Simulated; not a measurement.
# Single-point calculation of InBi

System: InBi (P4/nmm, 4 atoms in the cell).
Method: DFT, r2SCAN, plane waves, PAW, no spin polarisation.

The structure derives from an entry of the Crystallography Open Database. The geometry comes from this level: r2SCAN. Figures and captions count atoms from 1; the log counts them from 0 in places.

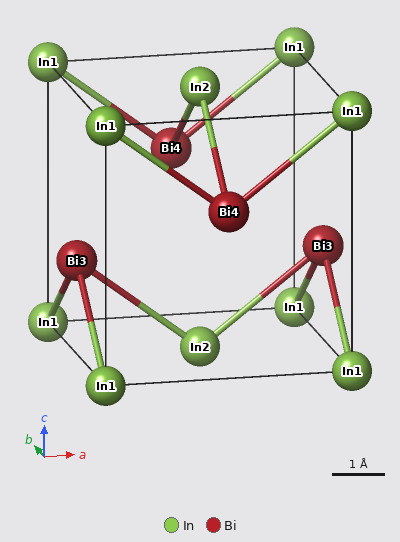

**Figure 1.** The structure as given in the input (ball-and-stick view of the cell of the calculation, seen slightly off an axis; atoms are numbered from 1 in the order of the input).

## Input
```yaml
crystal:
  lattice:
    - [4.9043841998, 0.0, 0.0]
    - [0.0, 4.9043841998, 0.0]
    - [0.0, 0.0, 5.2156808155]
  atoms:
    - { symbol: In, position: [0.0, 0.0, 0.0] }
    - { symbol: In, position: [0.5, 0.5, 0.0] }
    - { symbol: Bi, position: [0.0, 0.5, 0.3593940642] }
    - { symbol: Bi, position: [0.5, 0.0, 0.6406059358] }
kpoints:
  mp_grid: { grid: [6, 6, 6] }
  band_path:
    path:
      - [0.0, 0.0, 0.0]
      - [0.0, 0.5, 0.0]
      - [0.5, 0.5, 0.0]
      - [0.0, 0.0, 0.5]
      - [0.0, 0.5, 0.5]
      - [0.5, 0.5, 0.5]
      - [0.0, 0.0, 0.3333333333]
    npoints: 1
hamiltonian:
  xc: r2scan
scf:
  occupations: { method: fermi_dirac, width: 0.02 }
  n_extra_bands: 5
output:
  forces: true
  stress: true
  eigenvalues: true
```

Hardware: 4 threads of Intel Xeon @ 2.50GHz (Skylake/Cascade Lake), 189 GiB of memory available, shared host.

Launched with:
```bash
dft run input.yaml --threads 4 --pin off --max-ram 9216MiB --backend cpu --events-out ev --progress --plain --runs-dir out
```

## The program's output
```
scf.n_extra_bands = 5 over 28 filled bands (N_el = 56.0): the run solves 33 bands
Engine: dft, x86_64-unknown-linux-gnu
Pseudopotentials: kind: paw
Pseudopotential: In, paw, valence charge 13, recommended cutoff 500 eV (meta_gga), In.paw
Pseudopotential: Bi, paw, valence charge 15, recommended cutoff 500 eV (meta_gga), Bi.paw
Functional definition: r2SCAN
  parameter k0 = 0.174
  parameter k1 = 0.065
  parameter a1 = 4.9479
  exchange = r2scan_x(k0 = k0, k1 = k1, a1 = a1)
  correlation = r2scan_c
Crystal: 4 atoms, lattice volume = 125.453 Å³
Basis set: ecut = 500 eV, 3131 PW (Γ), exchange–correlation on 144×144×160 points (64 copies of the dense FFT grid, shifted against one another)
Bands: 33, of which v1, the nominal top of the filled ones, is band 28 counted from 1 (27 counted from 0)
Symmetry: 16 space group operations
Space group: P4/nmm (ITA 129), of the structure as read, at distance tolerance 5.0e-5 Å
k-points: 40 of 216
Non-local potential: In, projectors of the file, l = 0: 2, l = 1: 2, l = 2: 2, l = 3: 2
Non-local potential: Bi, projectors of the file, l = 0: 2, l = 1: 2, l = 2: 2, l = 3: 2
PAW form: soft (Blöchl's): semilocal exchange-correlation on the pseudo side does not see the compensation charge
PAW frozen core: In, regenerated for the run's functional (the file was generated under x = pbe(κ = 0.804, μ = 0.2195149727645171), c = pbe(β = 0.06672455060314922))
PAW frozen core: Bi, regenerated for the run's functional (the file was generated under x = pbe(κ = 0.804, μ = 0.2195149727645171), c = pbe(β = 0.06672455060314922))
PAW one-centre angular grid: In, 590 points (default); XC on 289 of its mesh's 2783 points in the sphere
PAW one-centre angular grid: Bi, 590 points (default); XC on 160 Gauss nodes
Initial density: superposition of atomic densities (neutral atoms: chi_scale 0, normalization atom), corrected by the library's trained network
Initial wavefunctions: pseudopotential atomic-orbital guess
Functional: x = r2scan, c = r2scan; τ floored in thin density (d = 2e-4 eV/Å³)
SCF iter   1: F=—  HF=-36045.881134 eV  |F-HF|=—  |Δ(HF+E_count)|=         —  Δρ=6.18e-3  dr2=4.55e-2  dr2_τ=6.25e-3  ethr=1.77e-3  ⟨swp⟩=8.1  Hψ=5798  notcnv=0
preconditioner: auto → Resta (q_TF=auto, 2.385 Å⁻¹)  ε∞=2.9  [insulator: Δε(μ)=0.190 eV  Ē_g=17.947 eV  σ=0.020 eV  W_gap=0.50  n_scr=26 (ndim 8)  ℏωp=24.8 eV  f_vac=0.000  D(μ)=0.93/eV (n_scr^D=0)  ε∞_Penn≈2.9]
SCF iter   2: F=—  HF=-36045.891773 eV  |F-HF|=—  |Δ(HF+E_count)|=   1.06e-2  Δρ=2.65e-3  dr2=8.42e-3  dr2_τ=2.54e-4  ethr=8.12e-5  ⟨swp⟩=3.3  Hψ=2623  notcnv=0  defer=33
SCF iter   3: F=—  HF=-36045.892955 eV  |F-HF|=—  |Δ(HF+E_count)|=   1.18e-3  Δρ=5.66e-4  dr2=4.18e-4  dr2_τ=1.35e-5  ethr=1.50e-5  ⟨swp⟩=3.0  Hψ=2260  notcnv=0  defer=33
SCF iter   4: F=—  HF=-36045.893201 eV  |F-HF|=—  |Δ(HF+E_count)|=   2.46e-4  Δρ=1.03e-4  dr2=1.46e-5  dr2_τ=2.54e-7  ethr=7.47e-7  ⟨swp⟩=2.0  Hψ=1607  notcnv=0  defer=33
SCF iter   5: F=—  HF=-36045.893224 eV  |F-HF|=—  |Δ(HF+E_count)|=   2.34e-5  Δρ=2.07e-5  dr2=6.75e-7  dr2_τ=3.63e-8  ethr=2.60e-8  ⟨swp⟩=2.0  Hψ=2381  notcnv=0  defer=33
SCF iter   6: F=-36045.893224 eV  HF=-36045.893224 eV  |F-HF|=2.18e-8  |Δ(HF+E_count)|=   1.48e-7  Δρ=5.84e-6  dr2=3.63e-8  dr2_τ=1.52e-9  ethr=1.79e-10  ⟨swp⟩=10.1  Hψ=6783  notcnv=0
SCF 1 converged in 6 iterations: F = -36045.893224 eV  dr2 = 3.63e-8
  greatest PAW one-centre occupation: 0.985 electrons in one spin orbital (limit 2), on the Bi atom at site 3 (counted from 0), in its partial waves of l = 2
NSCF: frozen V_eff on 7 k-points
SCF converged after 6 iterations
Free energy (F): -36045.893224 eV
Harris-Foulkes:  -36045.893224 eV  (|F-HF|=2.18e-8)
Internal energy: -36045.892187 eV  (E = F + TS)
E sigma→0 (E₀):  -36045.892706 eV
Entropy (-TS):   -0.001038 eV (-0.259 meV/atom)
Fermi energy:    9.318454 eV
--- Per-component energies (eV) ---
  E_band       = -317.987722
  E_kinetic    = 1085.763358
  E_local      = -5410.395117  (includes V_loc(G=0)·N_el)
  E_nonlocal   = 1854.943402
  E_hartree    = 1926.139912
  E_xc         = -683.108867
  E_vxc        = -525.918972  (∫ρ·V_xc dr)
  E_paw        = -29742.742755  (= ΣΔE_a)
  E_vpaw       = -1211.439425  (= ΣTr[D̂ρ^β])
  E_aug_tail   = -0.000530  (compensation charges beyond the density's cutoff)
  E_vtau       = 36.782017  (kinetic-family band-sum trace: ∫τ·v_τ [+ j·A + Jᵃ·Aᵃ] dr)
  E_ewald      = -5080.173775
  E_core_change = 3.682186  (= ΣΔE_core)
  E_smearing   = -0.001038  (= −TS)
  E_closure    = 0.000000  (closes the sum)
  Σ components = -36045.893224   (vs F -36045.893224, Δ=0.00e0)
--- Forces (eV/Å), atoms counted from 1 ---
  atom   1  In     0.00000000     0.00000000     0.00000000
  atom   2  In     0.00000000     0.00000000     0.00000000
  atom   3  Bi     0.00000000     0.00000000    -0.00140144
  atom   4  Bi     0.00000000     0.00000000     0.00140144
  max |Σ_I F_I| component: 0.00e0 eV/Å
--- Stress (GPa, compression-positive) ---
       -0.006265       0.000000       0.000000
        0.000000      -0.006265       0.000000
        0.000000       0.000000       0.003057
  P = ⅓ Tr σ = -0.0032 GPa (-0.032 kbar)
--- Band table (eV; the first three rows and the last of 40) ---
  k-point 0: bands = ["-13.8420", "-13.8406", "-13.8267", "-13.8267", "-13.8104", "-13.8104", "-13.8046", "-13.8026", "-13.8008", "-13.7649", "-5.8355", "-5.8314", "-5.7120", "-5.6997", "-5.6997", "-5.6141", "-5.6141", "-5.5761", "-5.5691", "-5.4651", "-2.9754", "-0.5988", "4.3228", "6.3019", "6.3019", "7.0215", "7.8364", "10.3159", "10.4004", "10.4004", "12.5927", "12.6672", "12.6672"]
  k-point 1: bands = ["-13.8416", "-13.8402", "-13.8264", "-13.8264", "-13.8107", "-13.8107", "-13.8041", "-13.8029", "-13.8004", "-13.7653", "-5.8362", "-5.8315", "-5.7104", "-5.7020", "-5.7020", "-5.6147", "-5.6147", "-5.5761", "-5.5680", "-5.4651", "-2.8548", "-0.7774", "4.0908", "6.4820", "6.4820", "7.0850", "8.3494", "9.9002", "9.9002", "9.9831", "12.2835", "12.8609", "12.8609"]
  k-point 2: bands = ["-13.8407", "-13.8393", "-13.8259", "-13.8259", "-13.8114", "-13.8114", "-13.8036", "-13.8032", "-13.7994", "-13.7661", "-5.8375", "-5.8316", "-5.7074", "-5.7066", "-5.7066", "-5.6161", "-5.6161", "-5.5762", "-5.5659", "-5.4651", "-2.5215", "-1.2326", "3.7845", "7.0080", "7.0080", "7.2280", "8.5451", "8.8727", "8.8727", "10.6748", "11.4293", "13.3842", "13.3842"]
  k-point 39: bands = ["-13.8271", "-13.8271", "-13.8155", "-13.8155", "-13.8131", "-13.8131", "-13.8125", "-13.8125", "-13.7913", "-13.7913", "-5.7966", "-5.7966", "-5.7478", "-5.7478", "-5.6550", "-5.6550", "-5.6004", "-5.6004", "-5.5465", "-5.5465", "-1.2173", "-1.2173", "4.1682", "4.1682", "5.5999", "5.5999", "5.9539", "5.9539", "14.0624", "14.0624", "14.7866", "14.7866", "16.4973"]
```

## File bands.tsv
```
# k_distance	band_0	band_1	band_2	band_3	band_4	band_5	band_6	band_7	band_8	band_9	band_10	band_11	band_12	band_13	band_14	band_15	band_16	band_17	band_18	band_19	band_20	band_21	band_22	band_23	band_24	band_25	band_26	band_27	band_28	band_29	band_30	band_31	band_32
# fermi_ev = 9.318454
# lock_threshold_ev = 1e-6
# [0, 0, 0] at k_distance = 0.000000
# [0, 0.5, 0] at k_distance = 0.640568
# [0.5, 0.5, 0] at k_distance = 1.281136
# [0, 0, 0.5] at k_distance = 2.369008
# [0, 0.5, 0.5] at k_distance = 3.009576
# [0.5, 0.5, 0.5] at k_distance = 3.650144
# [0, 0, 0.3333333333] at k_distance = 4.578027
# levels_relative_to = fermi_ev
# free_energy_ev = -36045.893224
# largest_residual_norms_ev = 2.613e-4 3.449e-4 2.603e-4 3.014e-4 3.727e-4 1.369e-3 3.089e-4 3.001e-4 2.977e-4 3.051e-4 7.016e-4 9.107e-4 5.571e-4 9.046e-4 6.178e-4 6.818e-4 6.346e-4 7.295e-4 5.855e-4 6.547e-4 2.097e-3 2.467e-3 1.653e-3 2.188e-3 1.011e-3 2.522e-3 2.440e-3 2.870e-3 1.816e-3 1.350e-3 2.469e-3 1.805e-3 2.359e-3
0.000000	-23.160422	-23.159103	-23.145143	-23.145143	-23.128902	-23.128902	-23.123062	-23.121039	-23.119275	-23.083350	-15.153945	-15.149863	-15.030435	-15.018151	-15.018151	-14.932515	-14.932515	-14.894534	-14.887505	-14.783574	-12.293805	-9.917218	-4.995679	-3.016554	-3.016554	-2.296950	-1.482018	0.997440	1.081977	1.081977	3.274202	3.348771	3.348771
0.640568	-23.157438	-23.157438	-23.149789	-23.149789	-23.134709	-23.134709	-23.109772	-23.109772	-23.102502	-23.102502	-15.041698	-15.041698	-14.981177	-14.981177	-14.972101	-14.972101	-14.970173	-14.970173	-14.954695	-14.954695	-11.097746	-11.097746	-4.758692	-4.758692	-2.128559	-2.128559	-1.345627	-1.345627	1.742657	1.742657	3.287405	3.287405	4.687527
1.281136	-23.148005	-23.148005	-23.133848	-23.133848	-23.129923	-23.129923	-23.127349	-23.127349	-23.112565	-23.112565	-15.094073	-15.094073	-15.067304	-15.067304	-14.974313	-14.974313	-14.919089	-14.919089	-14.871795	-14.871795	-10.721512	-10.721512	-6.094298	-6.094298	-1.612694	-1.612694	-0.513646	-0.513646	0.815145	0.815145	1.226583	1.226583	6.568095
2.369008	-23.158730	-23.157219	-23.144064	-23.144064	-23.130136	-23.130136	-23.122457	-23.121200	-23.117390	-23.084954	-15.156462	-15.150077	-15.027334	-15.027334	-15.024495	-14.935207	-14.935207	-14.894715	-14.883318	-14.783559	-11.521672	-10.932300	-5.640338	-2.008655	-1.525712	-1.525712	-1.438333	-1.438333	-0.936246	1.762415	2.561184	3.957776	4.573416
3.009576	-23.158439	-23.158439	-23.150119	-23.150119	-23.133751	-23.133751	-23.109346	-23.109346	-23.101559	-23.101559	-15.052079	-15.052079	-14.983952	-14.983952	-14.973555	-14.973555	-14.972094	-14.972094	-14.948720	-14.948720	-10.849605	-10.849605	-6.000644	-6.000644	-0.834606	-0.834606	-0.596716	-0.596716	0.213356	0.213356	2.630414	2.630414	5.172621
3.650144	-23.145596	-23.145596	-23.133996	-23.133996	-23.131518	-23.131518	-23.130919	-23.130919	-23.109728	-23.109728	-15.115040	-15.115040	-15.066216	-15.066216	-14.973436	-14.973436	-14.918878	-14.918878	-14.864919	-14.864919	-10.535793	-10.535793	-5.150261	-5.150261	-3.718555	-3.718555	-3.364523	-3.364523	4.743913	4.743913	5.468120	5.468120	7.178834
4.578027	-23.159156	-23.157704	-23.144349	-23.144349	-23.129805	-23.129805	-23.122087	-23.121666	-23.117869	-23.084540	-15.155942	-15.150021	-15.025871	-15.025042	-15.025042	-14.934531	-14.934531	-14.894674	-14.884366	-14.783559	-11.839936	-10.551084	-5.533948	-2.310448	-2.310448	-2.090492	-0.773384	-0.445726	-0.445726	1.356300	2.110835	4.065781	4.065781
```

## Summary

- outcome: converged
- space group (tolerance 0.01 Å): P4/nmm (129)
- electrons treated: 56
- free energy: −36045.8932 eV
- Fermi energy: 9.318 eV
- band gap: none (metallic)
- pressure: 0.00 GPa
- largest force (length of the vector): 0.001 eV/Å
- wall time: 11 s (CPU time 37 s)
- peak memory: 0.75 GiB

## Remarks

Spin–orbit coupling is left out, which matters for Bi.
